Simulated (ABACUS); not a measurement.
Run report: LiF, band-structure run

- system: LiF (Fm-3m, 2 atoms in the cell)
- method: Kohn-Sham DFT of a periodic cell, PBE, PseudoDojo NC SR 0.4.1 PBE standard, no spin polarisation (ABACUS 3.10.1)

The structure derives from an entry of the Crystallography Open Database. It belongs to a series of runs on one base structure; here: bands on the converged density.

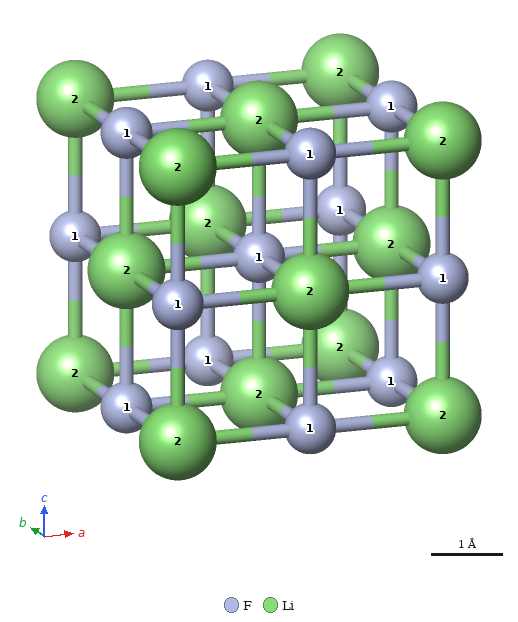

The structure as given in the input (ball-and-stick view of the cell 4 times as large as that of the calculation, set on its symmetry axes, seen slightly off an axis; atoms are numbered from 1 in the order of the input). Near neighbours in the crystal (not all of them lie inside the picture): F has 6 Li at 2.01 Å; Li has 6 F at 2.01 Å.

Summary:

| quantity | value |
| --- | --- |
| outcome | converged |
| space group (tolerance 0.01 Å) | Fm-3m (225) |
| electrons treated | 10 |
| Fermi energy of the self-consistent step | 2.600 eV |
| gap on the band path | 9.12 eV |
| hardware | 4 threads of Intel Xeon (Sapphire Rapids), 16 GiB of memory available, shared host |
| wall time | 1.5 s (CPU time 5.1 s) |
| peak memory | 0.44 GiB |

Remarks:

Points of doubt noted for this run: home made orbitals.

Input:
```
INPUT_PARAMETERS
suffix              LiF
calculation         nscf
basis_type          lcao
pseudo_dir          ./
orbital_dir         ./
symmetry            -1
dft_functional      pbe
ecutwfc             100.0
pseudo_rcut         10
nspin               1
nbands              15
ks_solver           genelpa
smearing_method     fd
smearing_sigma      0.00367493
scf_thr             1e-07
scf_nmax            100
mixing_type         broyden
mixing_beta         0.7
init_chg            file
out_band            1
```

File STRU:
```
ATOMIC_SPECIES
F 18.9984 F.upf
Li 6.9400 Li.upf

NUMERICAL_ORBITAL
F_confined-atom_6au_3s3p2d1f.orb
Li_confined-atom_8au_4s2p1d.orb

LATTICE_CONSTANT
1.8897261246

LATTICE_VECTORS
0.0000000000 2.0140000000 2.0140000000
2.0140000000 0.0000000000 2.0140000000
2.0140000000 2.0140000000 0.0000000000

ATOMIC_POSITIONS
Direct

F
0.0
1
0.5000000000 0.5000000000 0.5000000000 1 1 1

Li
0.0
1
0.0000000000 0.0000000000 0.0000000000 1 1 1
```

File KPT:
```
K_POINTS
12
Line
0.00000000 0.00000000 0.00000000 10 // G
0.50000000 0.00000000 0.50000000 10 // X
0.50000000 0.25000000 0.75000000 10 // W
0.37500000 0.37500000 0.75000000 10 // K
0.00000000 0.00000000 0.00000000 10 // G
0.50000000 0.50000000 0.50000000 10 // L
0.62500000 0.25000000 0.62500000 10 // U
0.50000000 0.25000000 0.75000000 10 // W
0.50000000 0.50000000 0.50000000 10 // L
0.37500000 0.37500000 0.75000000 1 // K
0.62500000 0.25000000 0.62500000 10 // U
0.50000000 0.00000000 0.50000000 1 // X
```

Command:
```bash
OMP_NUM_THREADS=1 mpirun -np 4 abacus > log
```

Log:
```
ABACUS v3.10.1

               Atomic-orbital Based Ab-initio Computation at UStc

 ------------------------------------------------------------------------------------

 READING GENERAL INFORMATION
                           global_out_dir = OUT.LiF/
                           global_in_card = INPUT
                               pseudo_dir = ./
                              orbital_dir = ./
                                    DSIZE = 4
                                    GSIZE = 1

 READING UNITCELL INFORMATION
                                    ntype = 2
                  lattice constant (Bohr) = 1.88973
              lattice constant (Angstrom) = 1

 READING ATOM TYPE 1
                               atom label = F
                      L=0, number of zeta = 3
                      L=1, number of zeta = 3
                      L=2, number of zeta = 2
                      L=3, number of zeta = 1
             number of atom for this type = 1

 READING ATOM TYPE 2
                               atom label = Li
                      L=0, number of zeta = 4
                      L=1, number of zeta = 2
                      L=2, number of zeta = 1
             number of atom for this type = 1

                        TOTAL ATOM NUMBER = 2
DIRECT COORDINATES
    atom                   x                   y                   z     mag                  vx                  vy                  vz
taud_F1            0.5000000000        0.5000000000        0.5000000000  0.0000        0.0000000000        0.0000000000        0.0000000000
taud_Li1            0.0000000000        0.0000000000        0.0000000000  0.0000        0.0000000000        0.0000000000        0.0000000000

                          Volume (Bohr^3) = 110.257
                             Volume (A^3) = 16.3383

 Lattice vectors: (Cartesian coordinate: in unit of a_0)
                   +0              +2.014              +2.014
               +2.014                  +0              +2.014
               +2.014              +2.014                  +0
 Reciprocal vectors: (Cartesian coordinate: in unit of 2 pi/a_0)
            -0.248262           +0.248262           +0.248262
            +0.248262           -0.248262           +0.248262
            +0.248262           +0.248262           -0.248262
 The esolver type has been set to : ksdft_lcao

                PAO radial cut off (Bohr) = 10

 Read in pseudopotential file is F.upf
                     pseudopotential type = NC
          exchange-correlation functional = PBE
                 nonlocal core correction = 1
                        valence electrons = 7
                                     lmax = 2
                           number of zeta = 2
                     number of projectors = 5
                           L of projector = 0
                           L of projector = 0
                           L of projector = 1
                           L of projector = 1
                           L of projector = 2
                PAO radial cut off (Bohr) = 10

 Read in pseudopotential file is Li.upf
                     pseudopotential type = NC
          exchange-correlation functional = PBE
                 nonlocal core correction = 0
                        valence electrons = 3
                                     lmax = 1
                           number of zeta = 2
                     number of projectors = 4
                           L of projector = 0
                           L of projector = 0
                           L of projector = 1
                           L of projector = 1
     initial pseudo atomic orbital number = 6

 SETUP THE ELECTRONS NUMBER
             electron number of element F = 7
       total electron number of element F = 7
            electron number of element Li = 3
      total electron number of element Li = 3
            AUTOSET number of electrons:  = 10
                           occupied bands = 5
                                   NLOCAL = 44
                                   NBANDS = 15
                                   NBANDS = 15
                                   NLOCAL = 44

%%%%%%%%%%%%%%%%%%%%%%%%%%%%%%%%%%%%%%%%%%%%%%%%%%%%%%%%%%%%%%%%%%%%%%%%%%%%%%%%%%%%%%%%%%%%%%%%%%%%%%%%%%
 Warning: the number of valence electrons in pseudopotential > 1 for Li: [He] 2s1
 Pseudopotentials with additional electrons can yield (more) accurate outcomes, but may be less efficient.
 If you're confident that your chosen pseudopotential is appropriate, you can safely ignore this warning.
%%%%%%%%%%%%%%%%%%%%%%%%%%%%%%%%%%%%%%%%%%%%%%%%%%%%%%%%%%%%%%%%%%%%%%%%%%%%%%%%%%%%%%%%%%%%%%%%%%%%%%%%%%

 SETUP THE PLANE WAVE BASIS
 energy cutoff for charge/potential (unit:Ry) = 400
            fft grid for charge/potential = [ 36, 36, 36 ]
                        fft grid division = [ 3, 3, 3 ]
        big fft grid for charge/potential = [ 12, 12, 12 ]
                                     nbxx = 432
                                     nrxx = 11664

 SETUP PLANE WAVES FOR CHARGE/POTENTIAL
                    number of plane waves = 15009
                         number of sticks = 805

 PARALLEL PW FOR CHARGE/POTENTIAL
     PROC   COLUMNS(POT)             PW
        1            201           3752
        2            201           3751
        3            201           3753
        4            202           3753
 --------------- sum -------------------
        4            805          15009
                            number of |g| = 193
                                  max |g| = 36.1792
                                  min |g| = 0.493073

----------- Double Check Mixing Parameters Begin ------------
mixing_type: broyden
mixing_beta: 0.7
mixing_gg0: 1
mixing_gg0_min: 0.1
mixing_ndim: 8
----------- Double Check Mixing Parameters End ------------

 SETUP K-POINTS
                                    nspin = 1
                                   nkstot = 102
K-POINTS DIRECT COORDINATES
 KPOINTS    DIRECT_X    DIRECT_Y    DIRECT_Z  WEIGHT
       1  0.00000000  0.00000000  0.00000000  1.0000
       2  0.05000000  0.00000000  0.05000000  1.0000
       3  0.10000000  0.00000000  0.10000000  1.0000
       4  0.15000000  0.00000000  0.15000000  1.0000
       5  0.20000000  0.00000000  0.20000000  1.0000
       6  0.25000000  0.00000000  0.25000000  1.0000
       7  0.30000000  0.00000000  0.30000000  1.0000
       8  0.35000000  0.00000000  0.35000000  1.0000
       9  0.40000000  0.00000000  0.40000000  1.0000
      10  0.45000000  0.00000000  0.45000000  1.0000
      11  0.50000000  0.00000000  0.50000000  1.0000
      12  0.50000000  0.02500000  0.52500000  1.0000
      13  0.50000000  0.05000000  0.55000000  1.0000
      14  0.50000000  0.07500000  0.57500000  1.0000
      15  0.50000000  0.10000000  0.60000000  1.0000
      16  0.50000000  0.12500000  0.62500000  1.0000
      17  0.50000000  0.15000000  0.65000000  1.0000
      18  0.50000000  0.17500000  0.67500000  1.0000
      19  0.50000000  0.20000000  0.70000000  1.0000
      20  0.50000000  0.22500000  0.72500000  1.0000
      21  0.50000000  0.25000000  0.75000000  1.0000
      22  0.48750000  0.26250000  0.75000000  1.0000
      23  0.47500000  0.27500000  0.75000000  1.0000
      24  0.46250000  0.28750000  0.75000000  1.0000
      25  0.45000000  0.30000000  0.75000000  1.0000
      26  0.43750000  0.31250000  0.75000000  1.0000
      27  0.42500000  0.32500000  0.75000000  1.0000
      28  0.41250000  0.33750000  0.75000000  1.0000
      29  0.40000000  0.35000000  0.75000000  1.0000
      30  0.38750000  0.36250000  0.75000000  1.0000
[... 72 further k points ...]

           k-point number in this process = 102
       minimum distributed K point number = 102

[... K-POINTS CARTESIAN COORDINATES: 102 rows ...]

[... K-POINTS DIRECT COORDINATES: 102 rows ...]

 SETUP PLANE WAVES FOR WAVE FUNCTIONS
     energy cutoff for wavefunc (unit:Ry) = 100
              fft grid for wave functions = [ 36, 36, 36 ]
                    number of plane waves = 2421
                         number of sticks = 241

 PARALLEL PW FOR WAVE FUNCTIONS
     PROC   COLUMNS(POT)             PW
        1             60            605
        2             60            605
        3             60            605
        4             61            606
 --------------- sum -------------------
        4            241           2421

 SET NONLOCAL PSEUDOPOTENTIAL PROJECTORS
 SET NONLOCAL PSEUDOPOTENTIAL PROJECTORS
 max number of nonlocal projetors among all species is 5

 -------------------------------------------
 NONSELF-CONSISTENT
 -------------------------------------------

 SETUP SEARCHING RADIUS FOR PROGRAM TO SEARCH ADJACENT ATOMS
                  longest orb rcut (Bohr) = 8
   longest nonlocal projector rcut (Bohr) = 1.62
                     search radius (Bohr) = 19.2
              searching radius is (Bohr)) = 19.2
         searching radius unit is (Bohr)) = 1.89
                         PeriodicBoundary = 1
                        Radius(unit:lat0) = 10.2
                                   glayer = [ 6, 6, 6 ]
                             glayer_minus = [ 5, 5, 5 ]

Find the coordinate range of the input atom(unit:lat0).
                                  min_tau = [ -20.1, -20.1, -20.1 ]
                                  max_tau = [ 22.2, 22.2, 22.2 ]
                                BoxNumber = [ 11, 11, 11 ]

 SETUP EXTENDED REAL SPACE GRID FOR GRID INTEGRATION
                          real space grid = [ 36, 36, 36 ]
                 big cell numbers in grid = [ 12, 12, 12 ]
             meshcell numbers in big cell = [ 3, 3, 3 ]
                        extended fft grid = [ 22, 22, 22 ]
                dimension of extened grid = [ 57, 57, 57 ]
                            UnitCellTotal = 125
              Atom number in sub-FFT-grid = 2
    Local orbitals number in sub-FFT-grid = 44
                                ParaV.nnr = 67566
                                 init_chg = file
 try to read charge from file
 Read in the charge density: OUT.LiF//LiF-CHARGE-DENSITY.restart

 LCAO ALGORITHM --------------- ION=   1  ELEC=   1--------------------------------
[... levels at 102 k points of this process ...]

 Density error is 0.00000000000
----------------------------------------------------------
     Energy           Rydberg                 eV
----------------------------------------------------------
 E_KohnSham     -64.0111297805       -870.9161004328
 E_KS(sigma->0) -64.0111297805       -870.9161004328
 E_Harris       -64.0111297805       -870.9161004328
 E_band         -8.7245056047        -118.7029884569
 E_one_elec     -25.1370290444       -342.0068257958
 E_Hartree      16.6793644861        226.9343960297
 E_xc           -14.6051885587       -198.7137847626
 E_Ewald        -40.9482766635       -557.1298859041
 E_entropy(-TS) -0.0000000000        -0.0000000000
 E_descf        0.0000000000         0.0000000000
 E_exx          0.0000000000         0.0000000000
 E_Fermi        0.1955145129         2.6601114167
----------------------------------------------------------

 charge density convergence is achieved
 final etot is -870.91610043 eV
 EFERMI = 2.6601114167 eV

 STATE ENERGY(eV) AND OCCUPATIONS    NSPIN == 1
 1/102 kpoint (Cartesian) = 0.0000 0.0000 0.0000 (457 pws)
       1       -39.9454      0.0196078
       2       -18.9799      0.0196078
       3       0.915067      0.0196078
       4       0.915067      0.0196078
       5       0.915067      0.0196078
       6        10.0378    1.62371e-66
       7        24.9004        0.00000
       8        24.9004        0.00000
       9        24.9004        0.00000
      10        25.3095        0.00000
      11        25.3095        0.00000
      12        25.3095        0.00000
      13        28.2937        0.00000
      14        32.4977        0.00000
      15        32.4977        0.00000

 2/102 kpoint (Cartesian) = 0.0000 0.024826 0.0000 (463 pws)
       1       -39.9435      0.0196078
       2       -18.9666      0.0196078
       3       0.848901      0.0196078
       4       0.889902      0.0196078
       5       0.889902      0.0196078
       6        10.1425    2.00019e-67
       7        23.9721        0.00000
       8        23.9721        0.00000
       9        24.4950        0.00000
      10        24.5079        0.00000
      11        26.4653        0.00000
      12        26.4653        0.00000
      13        29.2971        0.00000
      14        32.5862        0.00000
      15        32.9995        0.00000

 3/102 kpoint (Cartesian) = 0.0000 0.049652 0.0000 (462 pws)
       1       -39.9380      0.0196078
       2       -18.9273      0.0196078
       3       0.654889      0.0196078
       4       0.817107      0.0196078
       5       0.817107      0.0196078
       6        10.4503    4.23990e-70
       7        23.0851        0.00000
       8        23.0851        0.00000
       9        23.1645        0.00000
      10        23.5621        0.00000
      11        28.0298        0.00000
      12        28.0298        0.00000
      13        31.2547        0.00000
      14        32.8514        0.00000
      15        34.1545        0.00000

 4/102 kpoint (Cartesian) = 0.0000 0.074479 0.0000 (465 pws)
       1       -39.9295      0.0196078
       2       -18.8632      0.0196078
       3       0.346757      0.0196078
       4       0.704477      0.0196078
       5       0.704477      0.0196078
       6        10.9431    2.22298e-74
       7        21.8646        0.00000
       8        22.3997        0.00000
       9        22.3997        0.00000
      10        22.5039        0.00000
      11        29.8266        0.00000
      12        29.8266        0.00000
      13        33.2920        0.00000
      14        33.6077        0.00000
      15        35.3497        0.00000

 5/102 kpoint (Cartesian) = 0.0000 0.099305 0.0000 (460 pws)
       1       -39.9190      0.0196078
       2       -18.7773      0.0196078
       3     -0.0518845      0.0196078
       4       0.563913      0.0196078
       5       0.563913      0.0196078
       6        11.5926    5.08361e-80
       7        20.7065        0.00000
       8        21.5238        0.00000
       9        21.8998        0.00000
      10        21.8998        0.00000
      11        31.8455        0.00000
      12        31.8455        0.00000
      13        33.9051        0.00000
      14        36.0831        0.00000
      15        36.3033        0.00000

 6/102 kpoint (Cartesian) = 0.0000 0.12413 0.0000 (465 pws)
       1       -39.9076      0.0196078
       2       -18.6748      0.0196078
       3      -0.507278      0.0196078
       4       0.409907      0.0196078
       5       0.409907      0.0196078
       6        12.3621    1.05246e-86
       7        19.7148        0.00000
       8        20.6908        0.00000
       9        21.5603        0.00000
      10        21.5603        0.00000
      11        34.0754        0.00000
      12        34.0754        0.00000
      13        34.6844        0.00000
      14        36.1951        0.00000
      15        39.3791        0.00000

[... levels at 96 further k points ...]

 --------------------------------------------
 !FINAL_ETOT_IS -870.9161004328009 eV
 --------------------------------------------

 Output bands in file: OUT.LiF/BANDS_1.dat
```

Standard output:
```
ABACUS v3.10.1

               Atomic-orbital Based Ab-initio Computation at UStc

%%%%%%%%%%%%%%%%%%%%%%%%%%%%%%%%%%%%%%%%%%%%%%%%%%%%%%%%%%%%%%%%%%%%%%%%%%%%%%%%%%%%%%%%%%%%%%%%%%%%%%%%%
 Warning: the number of valence electrons in pseudopotential > 1 for Li: [He] 2s1
 Pseudopotentials with additional electrons can yield (more) accurate outcomes, but may be less efficient.
 If you're confident that your chosen pseudopotential is appropriate, you can safely ignore this warning.
%%%%%%%%%%%%%%%%%%%%%%%%%%%%%%%%%%%%%%%%%%%%%%%%%%%%%%%%%%%%%%%%%%%%%%%%%%%%%%%%%%%%%%%%%%%%%%%%%%%%%%%%%

 UNIFORM GRID DIM        : 36 * 36 * 36
 UNIFORM GRID DIM(BIG)   : 12 * 12 * 12
 ---------------------------------------------------------
 ---------------------------------------------------------
 SPIN    KPOINTS         PROCESSORS  THREADS     NBASE
 1       102             4           4           44
 ---------------------------------------------------------
 Use Systematically Improvable Atomic bases
 ---------------------------------------------------------
 ELEMENT ORBITALS        NBASE       NATOM       XC
 F       3s3p2d1f-6au    29          1
 Li      4s2p1d-8au      15          1
 ---------------------------------------------------------
 Initial plane wave basis and FFT box
 ---------------------------------------------------------
 -------------------------------------------
 NONSELF-CONSISTENT :
 -------------------------------------------
 START CHARGE      : file
 ITER       ETOT/eV          EDIFF/eV         DRHO     TIME/s
 GE1     -8.70916100e+02   0.00000000e+00   0.0000e+00   0.90
```
